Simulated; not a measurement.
# Cost against accuracy in the optics of TiS2 (model structure), part 2 of 2

How far do the settings move the optical read-outs of TiS2 (model structure)? The cell was made here by substitution or stacking, whether or not such a phase is known.

DFT, PBE, plane-wave PAW, default files, scalar-relativistic, independent-particle optical response without local fields.

So far. Step 6 (Coarser mesh, 9×9×1): The strongest peak stays at 1.60 eV, in 32 % of the base run's time.

### 7. Cutoff, 300 eV

The geometry of step 3 again, with the cutoff changed.

A check of the basis size.

input.yaml reads:

```yaml
crystal:
  lattice:
    - [3.4116553652, 0.0, 0.0]
    - [-1.7058276826, 2.9545802152, 0.0]
    - [0.0, 0.0, 17.84]
  atoms:
    - { symbol: Ti, position: [0.3333333333, 0.6666666667, 0.5] }
    - { symbol: S, position: [0.0, 0.0, 0.5796865468] }
    - { symbol: S, position: [0.6666666667, 0.3333333333, 0.4203134532] }
kpoints:
  mp_grid: { grid: [12, 12, 1] }
scf:
  occupations: { method: fermi_dirac, width: 0.05 }
hamiltonian:
  xc: pbe
  pseudopotentials: { kind: paw }
basis:
  ecutwfc: 300
output:
  optics:
    e_range: [0, 12]
    de: 0.05
    sigma: 0.15
    drude_damping: 0.1
    nscf_kmesh: { grid: [21, 21, 1] }
    bands: { spectra_wanted_up_to: 12 }
```

A lower cutoff is cheaper; the question is how far the property drifts.

On the command line:

```
dft run input.yaml --threads 4 --pin off --max-ram 8192MiB --backend cpu --events-out ev --progress --plain --runs-dir out
```

Numbers of over 12 decimals in the logs are rounded to 6 here.

The program printed:

```text
Warning: basis.ecutwfc = 300 eV is below the records' recommended 420 eV, and the density's cutoff is lower with it unless basis.ecutrho_ratio is high enough to keep the records' density cutoff: compare with a run at a higher cutoff
[...]
Crystal: 3 atoms, lattice volume = 179.827 Å³
Basis set: ecut = 300 eV, 2127 PW (Γ)
Bands: 16, of which v1, the nominal top of the filled ones, is band 12 counted from 1 (11 counted from 0)
[...]
k-points: 19 of 144
[...]
SCF 1 converged in 9 iterations: F = -4307.543512 eV  dr2 = 2.24e-12
[...]
SCF converged after 9 iterations
Free energy (F): -4307.543512 eV
[...]
Fermi energy:    -1.457993 eV
[...]
(head of the table of spectra)
# intraband_term = drude
# n_periodic_directions = 2
[...]
# eps1_interband_at_0_completed(xx yy zz) = 11.481575 11.481575 3.469763
# k_sum = mesh_cells
# eps2_relative_error = 0.0001
# drude_weight_relative_error = 0.0013
# eps1_interband_at_0_relative_error = 0.0065
# f_sum_interband_n_eff(xx yy zz) = 16.900643 16.900643 16.924598
# f_sum_interband_n_eff_momentum_only(xx yy zz) = 18.355600 18.355600 18.443317
# fermi_ev = -1.481269
# fermi_mp_grid = 21 21 1
# fermi_mp_shift = 0 0 0
# occupation_method = fermi_dirac
# smearing_width_ev = 5e-2
# drude_damping_ev = 1e-1
[...]
# drude_plasma_energy_ev(xx yy zz) = 0.664695 0.664695 0.000000
# f_sum_intraband_n_eff(xx yy zz) = 0.057622 0.057622 0.000000
# f_sum_n_eff(xx yy zz) = 16.958265 16.958265 16.924598 of n_electrons = 24.000000
```

Wall time 21 s (4 threads of Arm Neoverse V1, shared host); peak memory 1.2 GiB.

Numbers from this step:

```
strongest absorbance peak                           : 1.599 eV
spectra valid up to                                 : 17.49 eV
program's estimate of the k-sum error in Im epsilon : 0.01 %
electrons in the f-sum                              : 16.96
```

The absorbance of the free sheet has structure finer than the step of the table below, so its rows give means over 0.5 eV, whole bins alone (the curve runs from 0.3 to 12 eV). Peaks (eV: height): base run 1.60: 16.6, 3.90: 15.8, 7.95: 7.35, 10.35: 15.3; cutoff, 300 eV 1.60: 16.6, 3.90: 15.7, 7.95: 7.17, 10.35: 15.3.

The runs together. The absorbance of the free sheet by photon energy; means over each step:

| photon energy (eV) | base run (%) | cutoff, 300 eV (%) |
| --- | --- | --- |
| 1.0 | 3.95 | 3.96 |
| 1.5 | 12.1 | 12.1 |
| 2.0 | 6.77 | 6.75 |
| 2.5 | 3.16 | 3.18 |
| 3.0 | 5.57 | 5.60 |
| 3.5 | 8.23 | 8.29 |
| 4.0 | 14.6 | 14.5 |
| 4.5 | 12.6 | 12.6 |
| 5.0 | 11.7 | 11.6 |
| 5.5 | 8.98 | 8.91 |
| 6.0 | 5.92 | 5.84 |
| 6.5 | 4.72 | 4.72 |
| 7.0 | 2.76 | 2.72 |
| 7.5 | 2.76 | 2.75 |
| 8.0 | 6.32 | 6.22 |
| 8.5 | 5.32 | 5.28 |
| 9.0 | 8.69 | 8.58 |
| 9.5 | 10.3 | 10.2 |
| 10.0 | 13.1 | 12.9 |
| 10.5 | 14.1 | 14.1 |
| 11.0 | 12.5 | 12.6 |
| 11.5 | 10.7 | 10.7 |

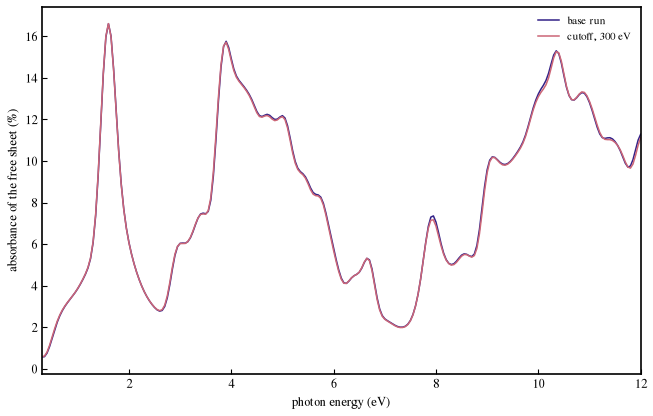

Absorbance of the free sheet against photon energy.

The strongest peak stays at 1.60 eV, in 76 % of the base run's time.

### 8. Uniaxial strain, x +6.0 %

How does the response follow a deformation of the cell?

input.yaml, the sections that differ from step 7:

```yaml
crystal:
  lattice:
    - [3.6163546871, 0.0, 0.0]
    - [-1.8081773436, 2.9545802152, 0.0]
    - [0.0, 0.0, 17.84]
  atoms:
    - { symbol: Ti, position: [0.3333333333, 0.6666666667, 0.5] }
    - { symbol: S, position: [0.0, 0.0, 0.5796865468] }
    - { symbol: S, position: [0.6666666667, 0.3333333333, 0.4203134532] }
output:
  optics:
    e_range: [0, 12]
    de: 0.05
    sigma: 0.15
    drude_damping: 0.1
    nscf_kmesh: { grid: [22, 22, 1] }
    bands: { spectra_wanted_up_to: 12 }
# kpoints, scf, hamiltonian: as in step 7
# basis: removed
```

The program printed:

```text
[...]
Crystal: 3 atoms, lattice volume = 190.617 Å³
Basis set: ecut = 420 eV, 3721 PW (Γ)
Bands: 16, of which v1, the nominal top of the filled ones, is band 12 counted from 1 (11 counted from 0)
[...]
k-points: 43 of 144
[...]
SCF 1 converged in 10 iterations: F = -4307.596656 eV  dr2 = 1.64e-12
[...]
SCF converged after 10 iterations
Free energy (F): -4307.596656 eV
[...]
Fermi energy:    -1.754062 eV
[...]
(head of the table of spectra)
# intraband_term = drude
# n_periodic_directions = 2
[...]
# eps1_interband_at_0_completed(xx yy zz) = 9.225068 10.036493 3.398243
# k_sum = mesh_cells
# eps2_relative_error = 0.0001
# drude_weight_relative_error = 0.0013
# eps1_interband_at_0_relative_error = 0.0037
# f_sum_interband_n_eff(xx yy zz) = 16.903656 16.922176 16.910102
# f_sum_interband_n_eff_momentum_only(xx yy zz) = 18.357900 18.362623 18.421004
# fermi_ev = -1.778805
# fermi_mp_grid = 22 22 1
# fermi_mp_shift = 0 0 0
# occupation_method = fermi_dirac
# smearing_width_ev = 5e-2
# drude_damping_ev = 1e-1
[...]
# drude_plasma_energy_ev(xx yy zz) = 0.417360 0.435767 0.000000
# f_sum_intraband_n_eff(xx yy zz) = 0.024081 0.026252 0.000000
# f_sum_n_eff(xx yy zz) = 16.927737 16.948427 16.910102 of n_electrons = 24.000000
```

Run time: 59 s. Hardware: 4 threads; peak memory 2.1 GiB; 3.8 min of CPU time.

Numbers from this step:

| Property | Result |
| --- | --- |
| strongest absorbance peak | 3.530 eV |
| peak absorbance | 15.30 % |
| bands summed | 46 |
| spectra valid up to | 17.13 eV |
| electrons in the f-sum | 16.93 |

The atoms keep their fractional positions in the strained cell; they aren't relaxed.

The strongest peak, at 1.60 eV before, now lies at 3.53 eV, at 2.1 times the base run's time.

### 9. Results

```yaml
strongest_absorbance_peak: 1.60 eV
peak_absorbance: 16.6 %
```

In words: In the base run the highest peak of the absorbance, the carriers’ rise at the lowest energies apart, is 16.6 % of normally incident light, at 1.60 eV (E ∥ x, up to 12 eV). The carriers' damping of 0.1 eV is typed, not computed; it shapes the response at the lowest energies. The run has no spin polarisation; magnetic order or correlation, untested here, could change the spectrum. In the base run the cell is 17.8 Å high, and the in-plane polarisability is (ε − 1) times that height over 4π; a run in another cell uses its own height. The gap is so small that the smearing puts carriers across it; at a true gap they would be absent, and excitons are missing too. The Fermi-Dirac width of 0.05 eV acts as an electron temperature of 580 K in the carriers' term.

[Logs are printed without paths, hosts, clocks, repeated set-up lines and the standing remarks that a program may print on its own settings, such as how far it seeks lower states.]

[Hosts, paths, dates, database ids (printed as entryN), source tags and the programs' standing remarks are cut or masked in the printed files.]
